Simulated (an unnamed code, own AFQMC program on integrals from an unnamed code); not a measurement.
# SiH₂O (singlet): AFQMC on the coupled-cluster ladder at distance Si1–O2 = 2.811 Å, cc-pVDZ, part 2 of 2

unnamed code, Gaussian basis, and an in-house AFQMC program on its integrals; all values are calculated; cc-pVDZ, frozen cores. Earlier steps stand in the parts before.

## (9) CCSDT(Q) on RHF

The input, in.yaml:

```yaml
crystal:
  periodic: [false, false, false]
  atoms:
    - {symbol: Si, position_ang: [0.000000, 0.000000, 0.939197]}
    - {symbol: O, position_ang: [0.000000, 0.000000, -1.871803]}
    - {symbol: H, position_ang: [0.000000, 1.230909, 1.770886]}
    - {symbol: H, position_ang: [0.000000, -1.230909, 1.770886]}
basis:
  gaussian: {orbitals: cc-pVDZ}
magnetization: {spin_polarized: false}
correlation: {method: ccsdt_q, electrons: outside_noble_gas}
```

On the command line:

```
dft run in.yaml --threads 1 --pin off --events-out ev --progress --plain --max-ram 1382MiB
```

The program printed (excerpt; [...] marks lines left out):

```text
Functional definition: HF
  name "HF"
  cite "Fock, Z. Phys. 61, 126 (1930) doi:10.1007/BF01340294"
  parent pbe
[...]
735 factors; integrals over basis functions are off by at most 1.5e-7 eV
[...]
mean field -9923.88660313 eV, -364.6961060132 hartree, gradient 1.5e-6 eV, S^2 0.000000; 18 other end points of the search recorded, 0 dependent functions left out; unrestricted orbitals would lower it
[...]
determinant -9923.88660313 eV, -364.6961060132 hartree, with singles and doubles -9931.37076835 eV, -364.9711440119 hartree
determinant -9922.58064806 eV, -364.6481130495 hartree, with singles and doubles -9929.96492243 eV, -364.9194801272 hartree
determinant -9922.56986875 eV, -364.6477169171 hartree, with singles and doubles -9929.96446815 eV, -364.9194634328 hartree
determinant -9919.77554068 eV, -364.5450272547 hartree, with singles and doubles -9926.53021946 eV, -364.7932571214 hartree
determinant -9919.15879641 eV, -364.5223623208 hartree, with singles and doubles -9926.20280887 eV, -364.7812250040 hartree
[...]
unrestricted determinant -9926.85791537 eV, -364.8052997240 hartree, S^2 1.9151
6 core orbitals not correlated: weight in the atoms' cores, before any rotation towards them, 1.000 or more for the frozen orbitals, at most 0.000 for the correlated occupied ones
reference -9923.88660313 eV, -364.6961060132 hartree; 6, 6 occupied and 30, 30 virtual orbitals, 735 factors
second order -6.05578010 eV of doubles, -0.00000000 eV of singles
cycle   1  -6.86092423 eV  change   -8.1e-1 eV  update   1.2e-1
[...]
cycle  10  -7.64712467 eV  change    4.7e-7 eV  update   3.4e-7
perturbative correction -0.03688552 eV, -0.0013555179 hartree
WARN: the results are in doubt because among natural orbitals full CI differs from the method by -1.150 eV
Total energy: -9931.57061332 eV, -364.9784881793 hartree
In doubt: among natural orbitals full CI differs from the method by -1.150 eV
```

Wall time 14 s (1 thread of Arm Neoverse V2, shared host); peak memory 0.25 GiB.

From the report: correlation -7.6840 eV; T1 0.041; largest double amplitude 0.23. The program marks this result as in doubt; its last lines say why.

## (10) UHF

Edit in.yaml of step 9 so:

```diff
@@ -9,3 +9,4 @@
   gaussian: {orbitals: cc-pVDZ}
-magnetization: {spin_polarized: false}
-correlation: {method: ccsdt_q, electrons: outside_noble_gas}
+magnetization: {spin_polarized: true, initial_magnetization: 0}
+hamiltonian: {xc: hf}
+output: {orbitals: {seedname: orbitals}}
```

The command is unchanged.

The program printed (excerpt; [...] marks lines left out):

```text
Functional definition: HF
  name "HF"
  cite "Fock, Z. Phys. 61, 126 (1930) doi:10.1007/BF01340294"
  parent pbe
[...]
401 factors; integrals over basis functions are off by at most 1.1e-3 eV
[...]
mean field -9926.85784519 eV, -364.8052971448 hartree, gradient 1.3e-6 eV, S^2 1.915075; 11 other end points of the search recorded, 0 dependent functions left out
reference -9926.85784519 eV, -364.8052971448 hartree; 12, 12 occupied and 30, 30 virtual orbitals, 401 factors
Total energy: -9926.85784519 eV, -364.8052971448 hartree
```

Wall time 1.3 s (1 thread of Arm Neoverse V2, shared host).

From the report: ⟨S²⟩ of the determinant 1.915 (pure singlet: 0.00). The determinant is far from a pure spin state, so its energy mixes those of several spin states (harmless only where they are near-degenerate, as at dissociation).

## (11) CCSD(T) on UHF

Edit in.yaml of step 10 so:

```diff
@@ -10,3 +10,2 @@
 magnetization: {spin_polarized: true, initial_magnetization: 0}
-hamiltonian: {xc: hf}
-output: {orbitals: {seedname: orbitals}}
+correlation: {method: ccsd_t, electrons: outside_noble_gas, hamiltonian_folder: ham}
```

Same command.

The program printed (excerpt; [...] marks lines left out):

```text
Functional definition: HF
  name "HF"
  cite "Fock, Z. Phys. 61, 126 (1930) doi:10.1007/BF01340294"
  parent pbe
[...]
401 factors; integrals over basis functions are off by at most 1.1e-3 eV
[...]
mean field -9926.85784519 eV, -364.8052971448 hartree, gradient 1.3e-6 eV, S^2 1.915075; 36 other end points of the search recorded, 0 dependent functions left out
determinant -9926.85784519 eV, -364.8052971448 hartree, with singles and doubles -9932.81954624 eV, -365.0243856174 hartree
determinant -9926.78254905 eV, -364.8025300628 hartree, with singles and doubles -9932.72493527 eV, -365.0209087285 hartree
determinant -9926.54802294 eV, -364.7939113872 hartree, with singles and doubles -9932.39441110 eV, -365.0087621893 hartree
determinant -9925.95812647 eV, -364.7722330916 hartree, with singles and doubles -9932.32818630 eV, -365.0063284727 hartree
[...]
determinant -9924.09602224 eV, -364.7038020234 hartree, with singles and doubles -9932.29998717 eV, -365.0052921737 hartree
determinant -9923.97898604 eV, -364.6995010225 hartree, with singles and doubles -9932.35741694 eV, -365.0074026790 hartree
6 core orbitals not correlated: weight in the atoms' cores, before any rotation towards them, 1.000 or more for the frozen orbitals, at most 0.000 for the correlated occupied ones
reference -9926.85784519 eV, -364.8052971448 hartree; 6, 6 occupied and 30, 30 virtual orbitals, 401 factors
second order -4.88671725 eV of doubles, -0.00000000 eV of singles
cycle   1  -5.99230781 eV  change    5.2e-6 eV  update   5.5e-6
[...]
cycle   4  -5.99229382 eV  change   -1.6e-7 eV  update   1.8e-6
perturbative correction -0.11832365 eV, -0.0043483140 hartree
WARN: the results are in doubt because among natural orbitals full CI differs from the method by -0.087 eV
Total energy: -9932.96846266 eV, -365.0298581948 hartree
In doubt: among natural orbitals full CI differs from the method by -0.087 eV
```

Run time: 14 s. Hardware: 1 thread of Arm Neoverse V2, shared host.

From the report: ⟨S²⟩ of the determinant 1.915 (pure singlet: 0.00); correlation -6.1106 eV; T1 0.031; largest double amplitude 0.10. The determinant is far from a pure spin state, so its energy mixes those of several spin states (harmless only where they are near-degenerate, as at dissociation). The program marks this result as in doubt; its last lines say why.

This run also writes the integrals to the folder ham.

## (12) CCSDT(Q) on UHF

Edit in.yaml of step 11 so:

```diff
@@ -10,2 +10,2 @@
 magnetization: {spin_polarized: true, initial_magnetization: 0}
-correlation: {method: ccsd_t, electrons: outside_noble_gas, hamiltonian_folder: ham}
+correlation: {method: ccsdt_q, electrons: outside_noble_gas}
```

The command is unchanged.

The program printed (excerpt; [...] marks lines left out):

```text
Functional definition: HF
  name "HF"
  cite "Fock, Z. Phys. 61, 126 (1930) doi:10.1007/BF01340294"
  parent pbe
[...]
735 factors; integrals over basis functions are off by at most 1.5e-7 eV
[...]
mean field -9926.85791537 eV, -364.8052997240 hartree, gradient 1.3e-6 eV, S^2 1.915076; 36 other end points of the search recorded, 0 dependent functions left out
determinant -9926.85791537 eV, -364.8052997240 hartree, with singles and doubles -9932.81960763 eV, -365.0243878735 hartree
determinant -9926.78261480 eV, -364.8025324790 hartree, with singles and doubles -9932.72499254 eV, -365.0209108331 hartree
determinant -9926.54810137 eV, -364.7939142695 hartree, with singles and doubles -9932.39448332 eV, -365.0087648431 hartree
determinant -9925.95821618 eV, -364.7722363884 hartree, with singles and doubles -9932.32828305 eV, -365.0063320281 hartree
[...]
determinant -9925.55640621 eV, -364.7574701444 hartree, with singles and doubles -9932.39910778 eV, -365.0089347891 hartree
determinant -9924.09607934 eV, -364.7038041220 hartree, with singles and doubles -9932.30004241 eV, -365.0052942038 hartree
determinant -9923.97903460 eV, -364.6995028071 hartree, with singles and doubles -9932.35746385 eV, -365.0074044027 hartree
6 core orbitals not correlated: weight in the atoms' cores, before any rotation towards them, 1.000 or more for the frozen orbitals, at most 0.000 for the correlated occupied ones
reference -9926.85791537 eV, -364.8052997240 hartree; 6, 6 occupied and 30, 30 virtual orbitals, 735 factors
second order -4.88673741 eV of doubles, -0.00000000 eV of singles
cycle   1  -5.63488597 eV  change   -7.5e-1 eV  update   6.9e-2
[...]
cycle  69  -6.24542416 eV  change   -2.5e-7 eV  update   1.7e-7
perturbative correction -0.03299912 eV, -0.0012126954 hartree
Total energy: -9933.13633866 eV, -365.0360275242 hartree
```

Wall time 49 s (1 thread of Arm Neoverse V2, shared host); peak memory 0.29 GiB.

From the report: ⟨S²⟩ of the determinant 1.915 (pure singlet: 0.00); correlation -6.2784 eV; T1 0.056; largest double amplitude 0.29. The determinant is far from a pure spin state, so its energy mixes those of several spin states (harmless only where they are near-degenerate, as at dissociation).

## (13) Phaseless AFQMC, CISD trial on UHF

It reads the integrals that the CCSD(T) run on this determinant wrote.

On the command line:

```
afqmc ham --method phaseless --trial cisd --walkers 60 --populations 1 --least-time 40 --time-step 0.005 --steps-per-block 50 --equilibration-blocks 40 --max-blocks 300 --target-error 0.00084 --factor-cut 1e-05 --start spin_pure --seed 9209 --release-times 0.24,0.51,0.99,1.62,2.4 --release-step 0.03 --release-every 4 --taylor-order 6
```

The program printed:

```text
orbitals 36  electrons 6 6  factors 248 of 401
reference energy -364.80529714 Eh
CCSD correlation -0.22021231 Eh in 22 cycles, weight of the determinant in the CISD state 0.8743
energy of the start -364.983366 Eh
 block  time / (1/Eh)  mean weight  energy / Eh
     1     0.250  1.0012  -365.007844
     2     0.500  0.9995  -365.017400
     3     0.750  0.9995  -365.020228
     4     1.000  1.0024  -365.023264
     5     1.250  0.9965  -365.029472
     6     1.500  1.0004  -365.034295
     7     1.750  1.0009  -365.030603
     8     2.000  0.9991  -365.036735
     9     2.250  1.0025  -365.046047
    10     2.500  1.0002  -365.036198
    11     2.750  1.0021  -365.036120
    16     4.000  0.9982  -365.028511
    21     5.250  0.9992  -365.043418
    26     6.500  0.9988  -365.039175
    31     7.750  0.9997  -365.038459
    36     9.000  1.0014  -365.041772
    41    10.250  1.0025  -365.028643
    46    11.500  0.9976  -365.037539
    51    12.750  1.0002  -365.034205
    56    14.000  1.0014  -365.046096
    61    15.250  0.9878  -365.041621
    66    16.500  1.0018  -365.040134
    71    17.750  1.0011  -365.039175
    76    19.000  1.0001  -365.043862
    81    20.250  1.0000  -365.039434
    86    21.500  0.9997  -365.042914
    91    22.750  1.0008  -365.044769
    96    24.000  0.9972  -365.025162
   101    25.250  1.0004  -365.029407
   106    26.500  1.0000  -365.047699
   111    27.750  0.9970  -365.048600
   116    29.000  1.0013  -365.037061
   121    30.250  0.9997  -365.029221
   126    31.500  0.9993  -365.037446
   131    32.750  1.0002  -365.034408
   136    34.000  1.0009  -365.042689
   141    35.250  1.0004  -365.042475
   146    36.500  1.0010  -365.040096
   151    37.750  1.0019  -365.035922
   156    39.000  1.0020  -365.035611
   161    40.250  1.0002  -365.042722
   166    41.500  1.0029  -365.036055
   171    42.750  0.9985  -365.045073
   176    44.000  1.0023  -365.036495
   181    45.250  0.9993  -365.041190
   186    46.500  1.0013  -365.022671
   191    47.750  0.9997  -365.043039
   196    49.000  1.0030  -365.049329
blocks merged  error / Eh  count
     1  0.000536  160
     2  0.000638  80
     4  0.000728  40
     8  0.000806  20
    16  0.000898  10
released: time / (1/Eh)  energy / Eh  error  mean overlap
  0.24  -365.039373  0.001217  0.9938
  0.51  -365.040220  0.001199  0.9924
  0.99  -365.041177  0.001454  0.9684
  1.62  -365.038378  0.001801  0.9871
  2.40  -365.040351  0.002949  0.9721
energy -365.037715 +/- 0.000806 Eh
```

Energy -9933.1822 ± 0.0219 eV. Caveats: constraint bias not in the error; large difference.

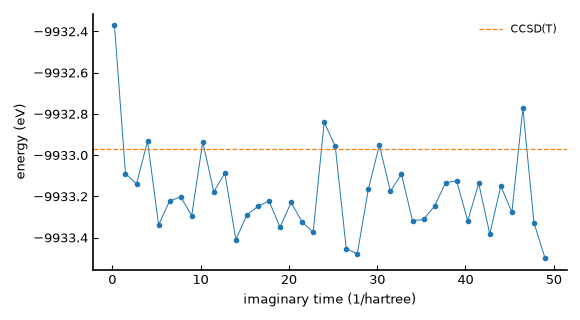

Block energies along the walk.

## (14) AFQMC on the ladder

On the UHF determinant, counted from CCSDT(Q) (a yardstick, not exact):

| level | energy (eV) | from CCSDT(Q) (kJ/mol) | statistical error (kJ/mol) |
| --- | --- | --- | --- |
| HF | -9926.8578 | +605.8 |  |
| MP2 | -9931.7446 | +134.3 |  |
| CCSD | -9932.8501 | +27.6 |  |
| CCSD(T) | -9932.9685 | +16.2 |  |
| CCSDT(Q) | -9933.1363 | 0.0 |  |
| Phaseless AFQMC, CISD trial, step 0.005, 60 walkers | -9933.1822 | -4.4 | 2.1 |

The functionals' totals stand on their own zeros and serve differences with other points: PBE -9944.171 eV; r2SCAN -9948.798 eV; PBE0 -9944.920 eV; B3LYP -9951.020 eV; wB97M-V -9948.775 eV; B2PLYP -9945.122 eV.

## (15) Summary of results

What follows sums up all 2 parts.

| quantity | value |
| --- | --- |
| CCSD(T) on UHF from CCSDT(Q) | +16.2 kJ/mol |
| Phaseless AFQMC, CISD trial on UHF from CCSDT(Q) | -4.4 ± 2.1 kJ/mol |

What this shows: On UHF the phaseless walk with the CISD trial lies -4.4 kJ/mol from CCSDT(Q), within three error bars. Error bars are statistical and leave out the constraint, the time step and what remains of the start.
